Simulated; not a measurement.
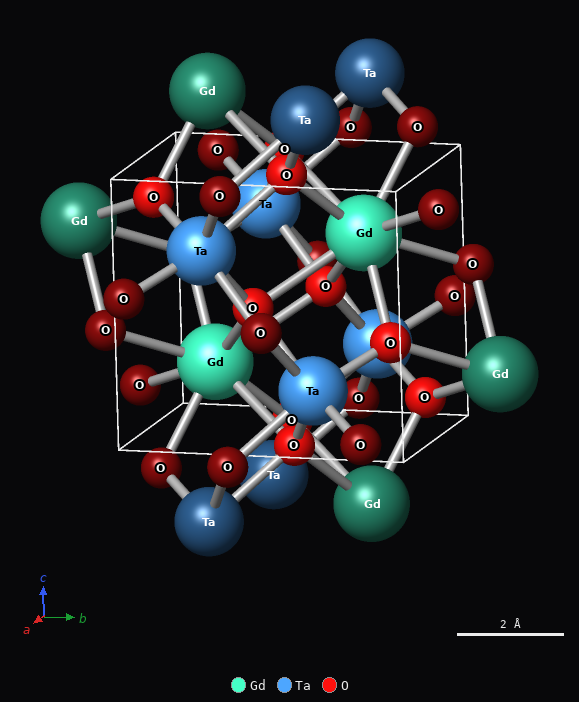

Figure 1. The input geometry (ball-and-stick view of the cell of the calculation, seen slightly off an axis; neighbours outside the cell are drawn fainter).

GdTaO₄: geometry relaxation (part 1 of 3)

System: GdTaO₄ (12 atoms in the cell).
Method: DFT r2SCAN, scalar-relativistic, plane waves, PAW, spin-polarised.

The structure derives from an entry of the Crystallography Open Database. Figures and captions count atoms from 1; the log counts them from 0 in places.

### Input file
```yaml
crystal:
  lattice:
    - [5.161221634, 0.0, 0.6060678928]
    - [0.0, 5.5841891287, 0.0]
    - [0.0006951121, 0.0, 5.3860225475]
  atoms:
    - { symbol: Gd, position: [0.5, 0.2324394156, 0.25], spin: 7.0 }
    - { symbol: Gd, position: [0.5, 0.7675605844, 0.75], spin: 7.0 }
    - { symbol: Ta, position: [0.0, 0.6892672019, 0.25] }
    - { symbol: Ta, position: [0.0, 0.3107327981, 0.75] }
    - { symbol: O, position: [0.2276570701, 0.5656250811, 0.4961760912] }
    - { symbol: O, position: [0.7723429299, 0.5656250811, 0.0038239088] }
    - { symbol: O, position: [0.7723429299, 0.4343749189, 0.5038239088] }
    - { symbol: O, position: [0.2276570701, 0.4343749189, 0.9961760912] }
    - { symbol: O, position: [0.2479570546, 0.9088979596, 0.1050150637] }
    - { symbol: O, position: [0.7520429454, 0.9088979596, 0.3949849363] }
    - { symbol: O, position: [0.7520429454, 0.0911020404, 0.8949849363] }
    - { symbol: O, position: [0.2479570546, 0.0911020404, 0.6050150637] }
basis:
  ecutwfc: 500
  ecutrho_ratio: 4
kpoints:
  mp_grid: { grid: [4, 4, 4] }
hamiltonian:
  xc: r2scan
scf:
  occupations: { method: gaussian, width: 0.05 }
output:
  forces: true
  stress: true
  eigenvalues: true
  populations: true
magnetization:
  spin_polarized: true
relax:
  f_tol: 0.02
  max_steps: 40
  cell: { stress_tol: 0.2, fix: [volume] }
```

Machine: 4 threads of Intel Xeon @ 2.50GHz (Skylake/Cascade Lake), 32 GiB of memory available, shared host.

Command:
```bash
dft run input.yaml --threads 4 --pin off --max-ram 8192MiB --backend cpu --events-out ev --progress --plain --runs-dir out
```

### The program's output
```
Gd: projections on atomic orbitals take those of the free atom [Kr 4d10] 4f7 5s2 5p6 5d1 6s2, of charge +0.00 (hamiltonian.pseudopotentials.projection_atoms); the dataset's partial waves leave at most 2.5e-4 of an orbital's norm unspanned inside its sphere
Engine: dft, x86_64-unknown-linux-gnu
Pseudopotentials: kind: paw
Pseudopotential: Gd, paw, valence charge 18, recommended cutoff 500 eV (meta_gga), Gd.paw
Pseudopotential: Ta, paw, valence charge 13, recommended cutoff 500 eV (meta_gga), Ta.paw
Pseudopotential: O, paw, valence charge 6, recommended cutoff 500 eV (meta_gga), O.paw
Functional definition: r2SCAN
  parameter k0 = 0.174
  parameter k1 = 0.065
  parameter a1 = 4.9479
  exchange = r2scan_x(k0 = k0, k1 = k1, a1 = a1)
  correlation = r2scan_c
Crystal: 12 atoms, lattice volume = 155.229 Å³
Basis set: ecut = 500 eV, 3945 PW (Γ), exchange–correlation on 160×180×160 points (64 copies of the dense FFT grid, shifted against one another)
Bands: 75, of which v1, the nominal top of the filled ones, is band 55 counted from 1 (54 counted from 0)
Symmetry: 4 space group operations
Space group: P2/c (ITA 13), of the structure as read, at distance tolerance 5.4e-5 Å
Magnetic group: BNS 13.65 (UNI 72), of the structure as read, at distance tolerance 5.4e-5 Å
k-points: 30 of 64
Non-local potential: Gd, projectors of the file, l = 0: 3, l = 1: 2, l = 2: 2, l = 3: 3
Non-local potential: Ta, projectors of the file, l = 0: 3, l = 1: 2, l = 2: 2, l = 3: 1
Non-local potential: O, projectors of the file, l = 0: 2, l = 1: 2, l = 2: 1
PAW form: soft (Blöchl's): semilocal exchange-correlation on the pseudo side does not see the compensation charge
PAW frozen core: Gd, regenerated for the run's functional (the file was generated under x = pbe(κ = 0.804, μ = 0.2195149727645171), c = pbe(β = 0.06672455060314922))
PAW frozen core: Ta, regenerated for the run's functional (the file was generated under x = pbe(κ = 0.804, μ = 0.2195149727645171), c = pbe(β = 0.06672455060314922))
PAW frozen core: O, regenerated for the run's functional (the file was generated under x = pbe(κ = 0.804, μ = 0.2195149727645171), c = pbe(β = 0.06672455060314922))
PAW one-centre angular grid: Gd, 2702 points (default); XC on 224 Gauss nodes
PAW one-centre angular grid: Ta, 590 points (default); XC on 160 Gauss nodes
PAW one-centre angular grid: O, 302 points (default); XC on 160 Gauss nodes
Initial density: superposition of atomic densities (chi_scale 0.1, normalization cell, long waves kept (reshape's long-wave potential 0.02 eV rms))
Starting moments: Σ|m| = 14 μB on 2 of 12 sites
Initial wavefunctions: pseudopotential atomic-orbital guess
Functional: x = r2scan, c = r2scan; τ floored in thin density (d = 2e-4 eV/Å³)
SCF iter   1: F=—  HF=-43152.216701 eV  |F-HF|=—  |Δ(HF+E_count)|=         —  Δρ=4.81e-2 (↑4.81e-2 ↓3.42e-2)  dr2=1.23e1  dr2_τ=3.01e-1  dr2_m=6.78e-1  M=14.000 μB ∫|m|=14.001 μB  β_m=1.00  ethr=3.10e-3  ⟨swp⟩=6.0  Hψ=17149  notcnv=0  defer=3
Mixer restart at iter 1: flushing history
preconditioner: auto → Resta (q_TF=auto, 2.576 Å⁻¹)  ε∞=5.9  [insulator: Δε(μ)=1.286 eV  Ē_g=12.810 eV  σ=0.050 eV  W_gap=1.00  n_scr=42 (ndim 8)  ℏωp=28.3 eV  f_vac=0.000  D(μ)=0.00/eV (n_scr^D=0)  ε∞_Penn≈5.9]
spin=Collinear: Resta preconditioning applied to the charge; magnetization (m = ρ↑ − ρ↓) channel mixes plain (no charge-response kernel on spin).
SCF iter   2: F=—  HF=-43150.564434 eV  |F-HF|=—  |Δ(HF+E_count)|=    1.65e0  Δρ=2.57e-2 (↑2.57e-2 ↓2.39e-2)  dr2=4.91e0  dr2_τ=5.11e-2  dr2_m=2.24e-2  M=14.000 μB ∫|m|=14.005 μB  β_m=1.00  ethr=3.10e-3  ⟨swp⟩=2.9  Hψ=8447  notcnv=0  defer=594  κ⁻¹=1.0e0(r=1)
SCF iter   3: F=—  HF=-43150.421174 eV  |F-HF|=—  |Δ(HF+E_count)|=   1.43e-1  Δρ=1.40e-2 (↑1.40e-2 ↓1.33e-2)  dr2=9.26e-1  dr2_τ=1.76e-2  dr2_m=6.51e-3  M=14.000 μB ∫|m|=14.015 μB  β_m=1.00  ethr=3.10e-3  ⟨swp⟩=2.9  Hψ=8027  notcnv=0  defer=599  κ⁻¹=8.7e-2(r=2)
SCF iter   4: F=—  HF=-43150.785503 eV  |F-HF|=—  |Δ(HF+E_count)|=   3.64e-1  Δρ=7.59e-3 (↑7.20e-3 ↓7.59e-3)  dr2=2.52e-1  dr2_τ=3.50e-3  dr2_m=6.64e-4  M=14.000 μB ∫|m|=14.042 μB  β_m=1.00  ethr=8.42e-4  ⟨swp⟩=3.4  Hψ=8267  notcnv=0  defer=587  κ⁻¹=1.4e-2(r=3)
SCF iter   5: F=—  HF=-43151.029236 eV  |F-HF|=—  |Δ(HF+E_count)|=   2.44e-1  Δρ=3.27e-3 (↑2.64e-3 ↓3.27e-3)  dr2=5.89e-2  dr2_τ=5.78e-4  dr2_m=5.08e-4  M=14.000 μB ∫|m|=14.097 μB  β_m=1.00  ethr=2.29e-4  ⟨swp⟩=2.6  Hψ=8253  notcnv=0  defer=583  κ⁻¹=3.0e-3(r=4)
SCF iter   6: F=—  HF=-43151.072333 eV  |F-HF|=—  |Δ(HF+E_count)|=   4.31e-2  Δρ=1.57e-3 (↑1.57e-3 ↓1.48e-3)  dr2=1.69e-2  dr2_τ=1.23e-4  dr2_m=1.80e-5  M=14.000 μB ∫|m|=14.121 μB  β_m=1.00  ethr=5.35e-5  ⟨swp⟩=2.3  Hψ=8514  notcnv=0  defer=543  κ⁻¹=6.2e-4(r=5)
SCF iter   7: F=—  HF=-43151.068345 eV  |F-HF|=—  |Δ(HF+E_count)|=   3.99e-3  Δρ=6.25e-4 (↑5.74e-4 ↓6.25e-4)  dr2=2.01e-3  dr2_τ=3.35e-5  dr2_m=2.01e-5  M=14.000 μB ∫|m|=14.135 μB  β_m=1.00  ethr=1.54e-5  ⟨swp⟩=2.1  Hψ=8304  notcnv=0  defer=533  κ⁻¹=6.6e-5(r=6)
SCF iter   8: F=—  HF=-43151.069105 eV  |F-HF|=—  |Δ(HF+E_count)|=   7.61e-4  Δρ=3.62e-4 (↑3.58e-4 ↓3.62e-4)  dr2=6.29e-4  dr2_τ=1.30e-5  dr2_m=2.74e-6  M=14.000 μB ∫|m|=14.137 μB  β_m=1.00  ethr=1.82e-6  ⟨swp⟩=2.1  Hψ=7939  notcnv=0  defer=524  κ⁻¹=3.3e-5(r=7)
SCF iter   9: F=—  HF=-43151.069940 eV  |F-HF|=—  |Δ(HF+E_count)|=   8.35e-4  Δρ=2.39e-4 (↑2.04e-4 ↓2.39e-4)  dr2=2.35e-4  dr2_τ=4.04e-6  dr2_m=1.74e-6  M=14.000 μB ∫|m|=14.134 μB  β_m=1.00  ethr=5.72e-7  ⟨swp⟩=2.1  Hψ=7471  notcnv=0  defer=524  κ⁻¹=7.8e-6(r=8)
SCF iter  10: F=—  HF=-43151.070344 eV  |F-HF|=—  |Δ(HF+E_count)|=   4.04e-4  Δρ=1.23e-4 (↑1.14e-4 ↓1.23e-4)  dr2=6.72e-5  dr2_τ=5.08e-7  dr2_m=2.66e-7  M=14.000 μB ∫|m|=14.131 μB  β_m=1.00  ethr=2.14e-7  ⟨swp⟩=2.0  Hψ=8090  notcnv=0  defer=524  κ⁻¹=5.1e-6(r=8)
SCF iter  11: F=—  HF=-43151.070365 eV  |F-HF|=—  |Δ(HF+E_count)|=   2.08e-5  Δρ=5.16e-5 (↑5.16e-5 ↓4.63e-5)  dr2=1.10e-5  dr2_τ=1.48e-7  dr2_m=1.68e-7  M=14.000 μB ∫|m|=14.130 μB  β_m=1.00  ethr=6.11e-8  ⟨swp⟩=3.0  Hψ=7198  notcnv=0  defer=519  κ⁻¹=6.3e-6(r=8)
SCF iter  12: F=—  HF=-43151.070353 eV  |F-HF|=—  |Δ(HF+E_count)|=   1.15e-5  Δρ=2.05e-5 (↑1.68e-5 ↓2.05e-5)  dr2=1.08e-6  dr2_τ=4.69e-8  dr2_m=2.06e-8  M=14.000 μB ∫|m|=14.130 μB  β_m=1.00  ethr=9.97e-9  ⟨swp⟩=2.0  Hψ=7514  notcnv=0  defer=519  κ⁻¹=4.6e-6(r=8)
SCF iter  13: F=—  HF=-43151.070356 eV  |F-HF|=—  |Δ(HF+E_count)|=   2.37e-6  Δρ=1.34e-5 (↑1.34e-5 ↓1.30e-5)  dr2=5.76e-7  dr2_τ=1.74e-8  dr2_m=5.09e-10  M=14.000 μB ∫|m|=14.130 μB  β_m=1.00  ethr=9.79e-10  ⟨swp⟩=2.0  Hψ=6834  notcnv=0  defer=519  κ⁻¹=1.8e-6(r=8)
SCF iter  14: F=—  HF=-43151.070358 eV  |F-HF|=—  |Δ(HF+E_count)|=   2.12e-6  Δρ=4.57e-6 (↑4.29e-6 ↓4.57e-6)  dr2=8.89e-8  dr2_τ=1.63e-9  dr2_m=8.37e-10  M=14.000 μB ∫|m|=14.130 μB  β_m=1.00  ethr=5.24e-10  ⟨swp⟩=2.2  Hψ=7611  notcnv=0  defer=519  κ⁻¹=7.8e-7(r=8)
SCF iter  15: F=-43151.070358 eV  HF=-43151.070358 eV  |F-HF|=6.42e-9  |Δ(HF+E_count)|=   1.46e-8  Δρ=2.77e-6 (↑2.77e-6 ↓2.39e-6)  dr2=2.55e-8  dr2_τ=5.09e-10  dr2_m=2.23e-10  M=14.000 μB ∫|m|=14.130 μB  ethr=8.08e-11  ⟨swp⟩=11.3  Hψ=20764  notcnv=0
SCF 1 converged in 15 iterations: F = -43151.070358 eV  dr2 = 2.55e-8
  greatest PAW one-centre occupation: 0.998 electrons in one spin orbital (limit 2), on the Ta atom at site 3 (counted from 0), in its partial waves of l = 0
relax step   1: F+E_penalty+E_count = -43151.07035791 eV  Δ(F+E_penalty+E_count) = +0.000e0 eV  max|allowed force component| = 2.298e-1 eV/Å  Δτ_max = 0.0000 Å  P = -4.463 GPa  Ω = 155.229 Å³  fix = [volume]  reactions: volume -4.463 GPa  (15 SCF iters, dr2 threshold 1.00e-7 eV, accepted)
Basis set: ecut = 500 eV, 3951 PW (Γ), exchange–correlation on 160×180×160 points (64 copies of the dense FFT grid, shifted against one another)
Initial density: handed on by an earlier stage of this run
Starting moments: Σ|m| = 14 μB on 2 of 12 sites; this step starts from the density that it was given
Initial wavefunctions: those handed on with the density
iter 1 solved again at ethr=4.61e-6 eV; its pass at ethr=3.10e-3 eV (dr2=5.08e-3 eV) is discarded
SCF iter   1: F=—  HF=-43151.072795 eV  |F-HF|=—  |Δ(HF+E_count)|=         —  Δρ=1.69e-3 (↑1.49e-3 ↓1.69e-3)  dr2=5.19e-3  dr2_τ=1.55e-2  dr2_m=2.59e-3  M=14.000 μB ∫|m|=14.131 μB  β_m=1.00  ethr=4.61e-6  ⟨swp⟩=2.6  Hψ=21671  notcnv=0
preconditioner: auto → Resta (q_TF=auto, 2.576 Å⁻¹)  ε∞=5.5  [insulator: Δε(μ)=4.521 eV  Ē_g=13.306 eV  σ=0.050 eV  W_gap=1.00  n_scr=42 (ndim 8)  ℏωp=28.3 eV  f_vac=0.038  D(μ)=0.00/eV (n_scr^D=0)  ε∞_Penn≈5.5]
spin=Collinear: Resta preconditioning applied to the charge; magnetization (m = ρ↑ − ρ↓) channel mixes plain (no charge-response kernel on spin).
SCF iter   2: F=—  HF=-43151.078367 eV  |F-HF|=—  |Δ(HF+E_count)|=   5.57e-3  Δρ=6.13e-4 (↑5.57e-4 ↓6.13e-4)  dr2=2.17e-3  dr2_τ=3.86e-5  dr2_m=5.88e-5  M=14.000 μB ∫|m|=14.131 μB  β_m=1.00  ethr=4.61e-6  ⟨swp⟩=2.0  Hψ=8874  notcnv=0  κ⁻¹=1.0e0(r=1)
SCF iter   3: F=—  HF=-43151.078209 eV  |F-HF|=—  |Δ(HF+E_count)|=   1.58e-4  Δρ=3.42e-4 (↑3.42e-4 ↓3.38e-4)  dr2=8.16e-4  dr2_τ=9.82e-6  dr2_m=6.06e-7  M=14.000 μB ∫|m|=14.132 μB  β_m=1.00  ethr=1.98e-6  ⟨swp⟩=1.0  Hψ=4500  notcnv=0  κ⁻¹=2.2e-2(r=2)
SCF iter   4: F=—  HF=-43151.078135 eV  |F-HF|=—  |Δ(HF+E_count)|=   7.46e-5  Δρ=1.27e-4 (↑1.27e-4 ↓1.16e-4)  dr2=6.73e-5  dr2_τ=1.70e-6  dr2_m=2.00e-6  M=14.000 μB ∫|m|=14.132 μB  β_m=1.00  ethr=7.42e-7  ⟨swp⟩=2.0  Hψ=6244  notcnv=0  κ⁻¹=2.4e-3(r=3)
SCF iter   5: F=—  HF=-43151.078139 eV  |F-HF|=—  |Δ(HF+E_count)|=   4.25e-6  Δρ=5.79e-5 (↑5.58e-5 ↓5.79e-5)  dr2=1.42e-5  dr2_τ=3.43e-7  dr2_m=1.70e-8  M=14.000 μB ∫|m|=14.133 μB  β_m=1.00  ethr=6.12e-8  ⟨swp⟩=2.3  Hψ=7342  notcnv=0  κ⁻¹=2.6e-4(r=4)
SCF iter   6: F=—  HF=-43151.078141 eV  |F-HF|=—  |Δ(HF+E_count)|=   1.75e-6  Δρ=2.71e-5 (↑2.71e-5 ↓2.70e-5)  dr2=4.16e-6  dr2_τ=7.90e-8  dr2_m=3.19e-9  M=14.000 μB ∫|m|=14.133 μB  β_m=1.00  ethr=1.29e-8  ⟨swp⟩=2.0  Hψ=7371  notcnv=0  κ⁻¹=5.7e-5(r=5)
SCF iter   7: F=-43151.078142 eV  HF=-43151.078142 eV  |F-HF|=2.10e-8  |Δ(HF+E_count)|=   1.12e-6  Δρ=9.67e-6 (↑9.57e-6 ↓9.67e-6)  dr2=5.27e-7  dr2_τ=6.88e-9  dr2_m=4.00e-10  M=14.000 μB ∫|m|=14.132 μB  ethr=1.09e-9  ⟨swp⟩=5.4  Hψ=19891  notcnv=0
SCF 2 converged in 7 iterations: F = -43151.078142 eV  dr2 = 5.27e-7
relax step   2: F+E_penalty+E_count = -43151.07814171 eV  Δ(F+E_penalty+E_count) = -7.784e-3 eV  max|allowed force component| = 7.441e-2 eV/Å  Δτ_max = 0.0150 Å  P = -3.283 GPa  Ω = 155.229 Å³  fix = [volume]  reactions: volume -3.283 GPa  (7 SCF iters, dr2 threshold 1.20e-6 eV, accepted)
iter 1 solved again at ethr=3.08e-7 eV; its pass at ethr=3.10e-3 eV (dr2=3.39e-4 eV) is discarded
```

Run time: the r2SCAN fixed-volume relaxation behind this (12 atoms in its input) took 2.4 min (wall time) on 4 threads of Intel Xeon Platinum 8259CL (Skylake/Cascade Lake). The machine was shared, and the program was a development build.
